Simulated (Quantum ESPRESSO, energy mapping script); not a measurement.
# MnSe: exchange against U, a fit and a prediction

How does exchange in MnSe follow U? One row of the series is withheld as a test of the fit.

Method: PBE+U; plane waves, U on orthogonalised atomic orbitals unless named otherwise, collinear spin, no spin–orbit coupling, in Quantum ESPRESSO 7.5.

The database entry behind the starting cell differs from later determinations by our own check (about 0.4 % short), so it need not match the best structure at ambient conditions.

### 1. The structure

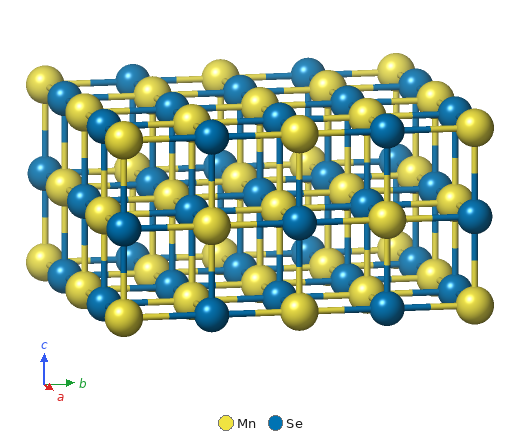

Start, viewed slightly off an axis; manganese yellow, selenium blue. 2×2×1 cells are drawn. This picture shows the conventional cell, with its axes. Some periodic images of atoms are drawn too.

The potential files are GBRV's for PBE; pw.x takes the functional from them.

### 2. One run of the series

Input file pw.in:

```
&control
  calculation = 'scf'
  prefix = 'pw'
  outdir = './tmp/'
  pseudo_dir = './pseudo/'
  verbosity = 'low'
/
&system
  ibrav = 0
  nat = 4
  ntyp = 3
  ecutwfc = 45
  ecutrho = 360
  nbnd = 33
  occupations = 'smearing'
  smearing = 'fd'
  degauss = 0.00367493
  nspin = 2
  starting_magnetization(1) = 0.3000
  starting_magnetization(2) = -0.3000
/
&electrons
  conv_thr = 1.0e-08
  electron_maxstep = 120
  mixing_beta = 0.3
  mixing_mode = 'plain'
/
ATOMIC_SPECIES
  Mn1 54.9380 Mn.upf
  Mn2 54.9380 Mn.upf
  Se 78.9710 Se.upf
CELL_PARAMETERS angstrom
  0.00000000 -2.72000000 -2.72000000
  -2.72000000 0.00000000 -2.72000000
  2.72000000 2.72000000 -5.44000000
ATOMIC_POSITIONS crystal
  Mn1 0.50000000 0.50000000 0.50000000
  Mn2 0.00000000 0.00000000 0.00000000
  Se 0.75000000 0.75000000 0.75000000
  Se 0.25000000 0.25000000 0.25000000
K_POINTS automatic
  6 6 6 0 0 0
HUBBARD {ortho-atomic}
U Mn1-3d 2
U Mn2-3d 2
```

Command:

```bash
> OMP_NUM_THREADS=1 mpirun -n 4 pw.x -nk 4 -in pw.in > pw.out
```

What it wrote:

```text
Program PWSCF v.7.5 starts
[...]
unit-cell volume          =     543.2044 (a.u.)^3
     number of atoms/cell      =            4
[...]
number of electrons       =        42.00
     number of Kohn-Sham states=           33
     kinetic-energy cutoff     =      45.0000  Ry
     charge density cutoff     =     360.0000  Ry
     scf convergence threshold =      1.0E-08
[...]
xc contribution           =    -112.99882431 Ry
     ewald contribution        =    -270.97003916 Ry
     Hubbard energy            =       0.05676797 Ry
     total magnetization       =     0.00 Bohr mag/cell
     absolute magnetization    =     9.26 Bohr mag/cell
     convergence has been achieved in  13 iterations
=------------------------------------------------------------------------------=
   JOB DONE.
=------------------------------------------------------------------------------=
[key lines of the parts left out:]
!    total energy              =    -509.67452286 Ry
the Fermi energy is     9.8513 ev
```

It took 35 s on 4 MPI ranks of Arm Neoverse V2, shared host; peak memory 0.66 GiB; 2.3 min of CPU time.

At each step 5 orders with opposed moments are measured from the parallel order and fitted to E = −Σ J e·e over ordered pairs of unit vectors. The series follows the Mn–Mn pairs, 5.44 Å apart in the run shown.

### 3. The series

| U (eV) | J (meV) | largest moment (μB) |
| --- | --- | --- |
| 2 | -6.15 | 4.50 |
| 3 | ? | ? |
| 4 | -3 | 4.57 |
| 5 | -1.87 | 4.60 |

Wanted: J at U = 3.

### 4. The fit

The simplest form of superexchange, t²/(U + Δ), with Δ an offset, makes 1/|J| a straight line in U. Fitted as straight lines, ln|J| holds these rows better than 1/|J|, so take it as an empirical form: ln|J| = a + b U.

| x | y | x − x̄ | y − ȳ | fit |
| --- | --- | --- | --- | --- |
| 2 | 1.816 | -1.67 | 0.636 | 1.833 |
| 4 | 1.099 | 0.333 | -0.0817 | 1.050 |
| 5 | 0.6259 | 1.33 | -0.554 | 0.6584 |

With x̄ = 3.667 and ȳ = 1.180, least squares gives b = Σ(x − x̄)(y − ȳ)/Σ(x − x̄)² = -0.3914 and a = ȳ − b x̄ = 2.616. At x = 3 the line gives y = 1.441, so J = -4.23 meV.

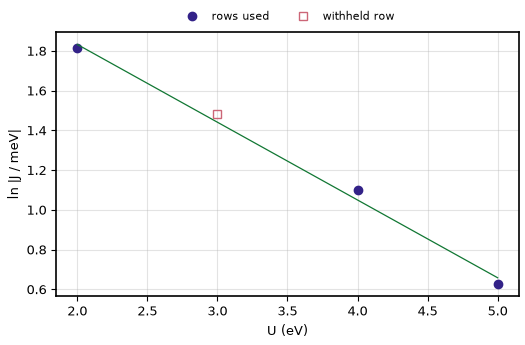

The straight-line fit, with the withheld step beside it.

### 5. What came out

| Quantity | Value |
| --- | --- |
| J predicted by the fit | -4.23 meV |
| J of the withheld step | -4.41 meV |

**Reading.** The fit predicts -4.23 meV and the withheld step gave -4.41 meV, a miss of 0.18 meV. The line holds the rows used within 3 % of the largest J. J shrinks by a factor of 1.48 for each eV of U on average over this range. At 2 of 4 steps the fit of the energies is itself in doubt, for one or more of these reasons: some orders are gapless and others have a gap; a large misfit. The series was picked because its coupling changes steadily; 3 further steps are left out of the fit, since the number of shells taken differs there or no usable fit came out; their first fits give -0.978 meV, -7.84 meV and -0.290 meV for this pair, which the law need not meet.

[Logs and program files are shortened in this print: banners, set-up blocks, solver, clock and traceback lines can be left out without a mark of their own.]

[Logs are printed without paths, hosts, clocks, repeated set-up lines and the standing remarks that a program may print on its own settings, such as how far it seeks lower states.]

[Hosts, paths, dates, database ids (printed as entryN), source tags and the programs' standing remarks are cut or masked in the printed files.]

[Where a cell is said to come from a database of computed structures, the database is the Materials Project.]
